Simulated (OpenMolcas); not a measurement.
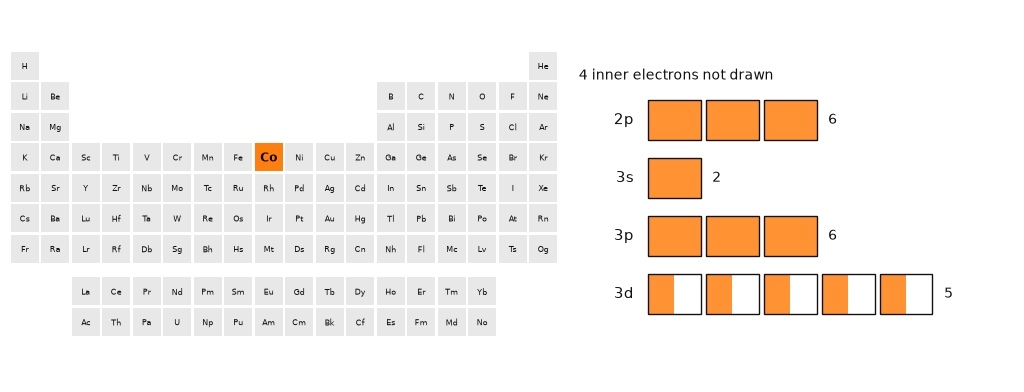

**Figure 1.** Left, the place of cobalt in the periodic table; right, the outer shells of the leading configuration of the lowest level: a box for each of the 2l + 1 orbitals, shaded by the share of the shell that is filled, with the electron count at the right.

## Multiconfigurational calculation, with input and output: Co⁴⁺

System: Co⁴⁺, among 4 point charges of −2 e at 1.65 Å, square (D4h), whose field is part of the energies.
Method: state-averaged SS-CASPT2, IPEA shift 0.25, imaginary shift 0.1 hartree, closed shells 3s 3p correlated, active space 5 electrons in the shell 3d, basis ANO-RCC-VDZP, DKH2 scalar Hamiltonian, spin-orbit coupling by RASSI with atomic mean-field integrals (OpenMolcas).

## Input file
```
&GATEWAY
Coord
1

Co 0.0 0.0 0.0
Basis=ANO-RCC-VDZP
Group=XYZ
NoMove
AngMom=0.0 0.0 0.0
AMFI
XField
2 Angstrom 0
1.650000 0.000000 0.000000 -2.000000
0.000000 1.650000 0.000000 -2.000000
&SEWARD
&RASSCF
FileOrb=start.orb
Symmetry=1
Spin=6
nActEl=5 0 0
Inactive=3 6
Ras2=5 0
CIRoot=1 1 1
SDav=1
CIMx=300
Iter=120 100
PrWF=0.3
OrbListing=Nothing
MaxOrb=0
>>> COPY $Project.JobIph JOB001
&RASSCF
FileOrb=start.orb
Symmetry=1
Spin=4
nActEl=5 0 0
Inactive=3 6
Ras2=5 0
CIRoot=24 24 1
SDav=24
CIMx=300
Iter=120 100
PrWF=0.3
OrbListing=Nothing
MaxOrb=0
>>> COPY $Project.JobIph JOB002
&RASSCF
FileOrb=start.orb
Symmetry=1
Spin=2
nActEl=5 0 0
Inactive=3 6
Ras2=5 0
CIRoot=75 75 1
SDav=75
CIMx=300
Iter=120 100
PrWF=0.3
OrbListing=Nothing
MaxOrb=0
>>> COPY $Project.JobIph JOB003
&RASSI
NrOfJobIphs=3 1 24 75
1
1 2 3 4 5 6 7 8 9 10 11 12 13 14 15 16 17 18 19 20 21 22 23 24
1 2 3 4 5 6 7 8 9 10 11 12 13 14 15 16 17 18 19 20 21 22 23 24 25 26 27
28 29 30 31 32 33 34 35 36 37 38 39 40 41 42 43 44 45 46 47 48 49 50 51
52 53 54 55 56 57 58 59 60 61 62 63 64 65 66 67 68 69 70 71 72 73 74 75
IphNames
JOB001
JOB002
JOB003
EJob
SpinOrbit
DIPRint=1.0
SOCoupling=1000.0
Subsets=2
Property=9
'ANGMOM' 1 'ANGMOM' 2 'ANGMOM' 3 'MLTPL  1' 1 'MLTPL  1' 2 'MLTPL  1' 3
'AMFI' 1 'AMFI' 2 'AMFI' 3
SOProperty=3
'ANGMOM' 1 'ANGMOM' 2 'ANGMOM' 3
>>> COPY JOB001 $Project.JobIph
&CASPT2
Multistate=1 1
Frozen=2 3
IPEA=0.25
Imaginary=0.1
MaxIter=60
WThr=0.0 0.3 0.05
PrWF=0.5
NoMix
>>> COPY JOB002 $Project.JobIph
&CASPT2
Multistate=24 1 2 3 4 5 6 7 8 9 10 11 12 13 14 15 16 17 18 19 20 21 22
23 24
NoMult
Frozen=2 3
IPEA=0.25
Imaginary=0.1
MaxIter=60
WThr=0.0 0.3 0.05
PrWF=0.5
NoMix
>>> COPY JOB003 $Project.JobIph
&CASPT2
Multistate=75 1 2 3 4 5 6 7 8 9 10 11 12 13 14 15 16 17 18 19 20 21 22
23 24 25 26 27 28 29 30 31 32 33 34 35 36 37 38 39 40 41 42 43 44 45 46
47 48 49 50 51 52 53 54 55 56 57 58 59 60 61 62 63 64 65 66 67 68 69 70
71 72 73 74 75
NoMult
Frozen=2 3
IPEA=0.25
Imaginary=0.1
MaxIter=60
WThr=0.0 0.3 0.05
PrWF=0.5
NoMix
```

The file start.orb holds starting orbitals from an earlier step. A driver script formed the levels outside the program, from RASSI's spin-orbit matrix and the CASPT2 energies (for multi-state variants, the effective Hamiltonian), averaged over the components of each term or state. The log and the time are those of the CASPT2 step.

## Output (extracts)
```
--- CASPT2 ---
Orbital specifications:
      -----------------------

      Symmetry species                           1   2
                                                ag  au
      Frozen orbitals                            2   3
      Inactive orbitals                          1   3
      Active orbitals                            5   0
      Secondary orbitals                         7  13
      Deleted orbitals                           0   0
      Number of basis functions                 15  19
Type of calculation                        SS-CASPT2
      Fock operator                              state-specific
      IPEA shift                                 0.25
      Real shift                                 0.00
      Imaginary shift                            0.10
      The input orbitals will be transformed to quasi-canonical
Reference energy:       -1398.3105733333
      E2 (Non-variational):      -0.2504484645
      Shift correction:          -0.0000491023
      E2 (Variational):          -0.2504975667
      Total energy:           -1398.5610709001
      Residual norm:              0.0000004226
      Reference weight:           0.96818
      Contributions to the CASPT2 correlation energy
      Active & Virtual Only:         -0.0461877617
      One Inactive Excited:          -0.1319113517
      Two Inactive Excited:          -0.0723493510
::    CASPT2 Root  1     Total energy:  -1398.56107090
--- CASPT2 ---
Orbital specifications:
      -----------------------

      Symmetry species                           1   2
                                                ag  au
      Frozen orbitals                            2   3
      Inactive orbitals                          1   3
      Active orbitals                            5   0
      Secondary orbitals                         7  13
      Deleted orbitals                           0   0
      Number of basis functions                 15  19
Type of calculation                        SS-CASPT2
      Fock operator                              state-specific
      IPEA shift                                 0.25
      Real shift                                 0.00
      Imaginary shift                            0.10
      The input orbitals will be transformed to quasi-canonical
Reference energy:       -1398.1465280678
      E2 (Non-variational):      -0.2647827190
      Shift correction:          -0.0000597312
      E2 (Variational):          -0.2648424502
      Total energy:           -1398.4113705180
      Residual norm:              0.0000006198
      Reference weight:           0.96529
      Contributions to the CASPT2 correlation energy
      Active & Virtual Only:         -0.0525715330
      One Inactive Excited:          -0.1378912694
      Two Inactive Excited:          -0.0743199165
Reference energy:       -1398.1449738493
      E2 (Non-variational):      -0.2626140602
      Shift correction:          -0.0000567875
      E2 (Variational):          -0.2626708477
      Total energy:           -1398.4076446970
      Residual norm:              0.0000006102
      Reference weight:           0.96597
      Contributions to the CASPT2 correlation energy
      Active & Virtual Only:         -0.0515778938
      One Inactive Excited:          -0.1362877388
      Two Inactive Excited:          -0.0747484276
::    CASPT2 Root  1     Total energy:  -1398.41137052
::    CASPT2 Root  2     Total energy:  -1398.40764470
::    CASPT2 Root  3     Total energy:  -1398.40764470
::    CASPT2 Root  4     Total energy:  -1398.39733043
::    CASPT2 Root  5     Total energy:  -1398.39112531
::    CASPT2 Root  6     Total energy:  -1398.39112531
::    CASPT2 Root  7     Total energy:  -1398.38580267
::    CASPT2 Root  8     Total energy:  -1398.38264852
::    CASPT2 Root  9     Total energy:  -1398.37559646
::    CASPT2 Root 10     Total energy:  -1398.38103079
::    CASPT2 Root 11     Total energy:  -1398.38103079
::    CASPT2 Root 12     Total energy:  -1398.36409425
::    CASPT2 Root 13     Total energy:  -1398.36127628
::    CASPT2 Root 14     Total energy:  -1398.34160604
::    CASPT2 Root 15     Total energy:  -1398.33874871
::    CASPT2 Root 16     Total energy:  -1398.32623307
::    CASPT2 Root 17     Total energy:  -1398.32623308
::    CASPT2 Root 18     Total energy:  -1398.26543137
::    CASPT2 Root 19     Total energy:  -1398.24663517
::    CASPT2 Root 20     Total energy:  -1398.24663517
::    CASPT2 Root 21     Total energy:  -1398.23147512
::    CASPT2 Root 22     Total energy:  -1398.22327702
::    CASPT2 Root 23     Total energy:  -1398.22327701
::    CASPT2 Root 24     Total energy:  -1398.20641629
--- CASPT2 ---
Orbital specifications:
      -----------------------

      Symmetry species                           1   2
                                                ag  au
      Frozen orbitals                            2   3
      Inactive orbitals                          1   3
      Active orbitals                            5   0
      Secondary orbitals                         7  13
      Deleted orbitals                           0   0
      Number of basis functions                 15  19
Type of calculation                        SS-CASPT2
      Fock operator                              state-specific
      IPEA shift                                 0.25
      Real shift                                 0.00
      Imaginary shift                            0.10
      The input orbitals will be transformed to quasi-canonical
Reference energy:       -1398.0586830419
      E2 (Non-variational):      -0.2605264812
      Shift correction:          -0.0000548627
      E2 (Variational):          -0.2605813439
      Total energy:           -1398.3192643858
      Residual norm:              0.0000003605
      Reference weight:           0.96649
      Contributions to the CASPT2 correlation energy
      Active & Virtual Only:         -0.0484838590
      One Inactive Excited:          -0.1450379352
      Two Inactive Excited:          -0.0670046870
Reference energy:       -1398.0581227362
      E2 (Non-variational):      -0.2618707032
      Shift correction:          -0.0000569903
      E2 (Variational):          -0.2619276935
      Total energy:           -1398.3200504297
      Residual norm:              0.0000004372
      Reference weight:           0.96603
      Contributions to the CASPT2 correlation energy
      Active & Virtual Only:         -0.0490018756
      One Inactive Excited:          -0.1456262307
      Two Inactive Excited:          -0.0672425969
::    CASPT2 Root  1     Total energy:  -1398.31926439
::    CASPT2 Root  2     Total energy:  -1398.32005043
::    CASPT2 Root  3     Total energy:  -1398.32005043
::    CASPT2 Root  4     Total energy:  -1398.32018151
::    CASPT2 Root  5     Total energy:  -1398.31645344
::    CASPT2 Root  6     Total energy:  -1398.31188834
::    CASPT2 Root  7     Total energy:  -1398.31188834
::    CASPT2 Root  8     Total energy:  -1398.31029024
::    CASPT2 Root  9     Total energy:  -1398.30998868
::    CASPT2 Root 10     Total energy:  -1398.30394750
::    CASPT2 Root 11     Total energy:  -1398.30394750
::    CASPT2 Root 12     Total energy:  -1398.30618945
::    CASPT2 Root 13     Total energy:  -1398.30140106
::    CASPT2 Root 14     Total energy:  -1398.30312585
::    CASPT2 Root 15     Total energy:  -1398.30669935
::    CASPT2 Root 16     Total energy:  -1398.30669935
::    CASPT2 Root 17     Total energy:  -1398.29918018
::    CASPT2 Root 18     Total energy:  -1398.29770323
::    CASPT2 Root 19     Total energy:  -1398.29666071
::    CASPT2 Root 20     Total energy:  -1398.29666071
::    CASPT2 Root 21     Total energy:  -1398.29423389
::    CASPT2 Root 22     Total energy:  -1398.28931196
::    CASPT2 Root 23     Total energy:  -1398.28931196
::    CASPT2 Root 24     Total energy:  -1398.28297879
::    CASPT2 Root 25     Total energy:  -1398.28300858
::    CASPT2 Root 26     Total energy:  -1398.27868938
::    CASPT2 Root 27     Total energy:  -1398.28063922
::    CASPT2 Root 28     Total energy:  -1398.27658730
::    CASPT2 Root 29     Total energy:  -1398.27658730
::    CASPT2 Root 30     Total energy:  -1398.26899196
```

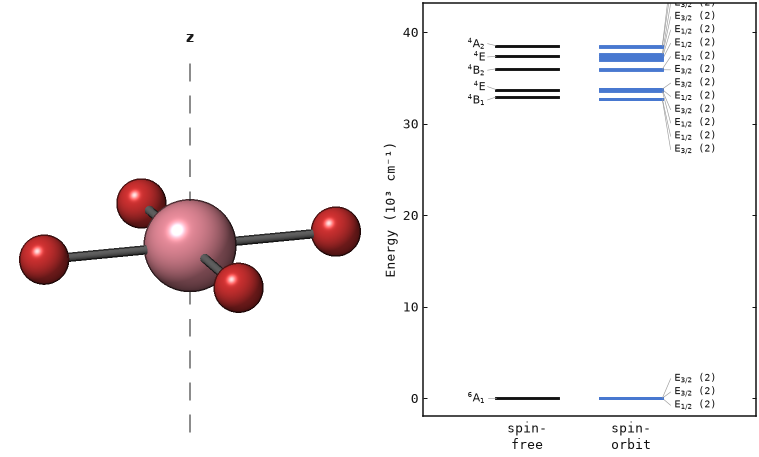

**Figure 2.** Co⁴⁺ (3d⁵) among 4 point charges of −2 e at 1.65 Å, arranged as: square (D4h), with its levels. Labels give the representation in O, Td, D4 or D3 as the site allows (double group for half-integer spin) where it could be assigned and, in brackets, the degeneracy; spin-free states, where drawn, share the zero of the spin-orbit levels. The ground level is E₁/₂, a Kramers doublet, 100 % from states of spin multiplicity 6. Its principal g values are 2.00, 6.01 and 6.01, easy-plane. The next level lies at 0.26 cm⁻¹ (E₃/₂). The lowest spin-free state is ⁶A₁, from the free-ion S term.

## Summary

- outcome: converged
- energy of the lowest spin-free term: −1398.56107 hartree
- energy of the lowest spin-orbit level: −1398.56133 hartree
- CASPT2 correlation energy: −0.2505 hartree
- largest spread among components of a term: 0.0 cm⁻¹
- lowest reference weight: 0.959
- hardware: 1 CPU thread, shared host
- wall time: 5.9 s

## Notes

Caveats: point charges lack covalency, field too small at true ligand charges; small active space favours high spin, ground spin may be wrong.
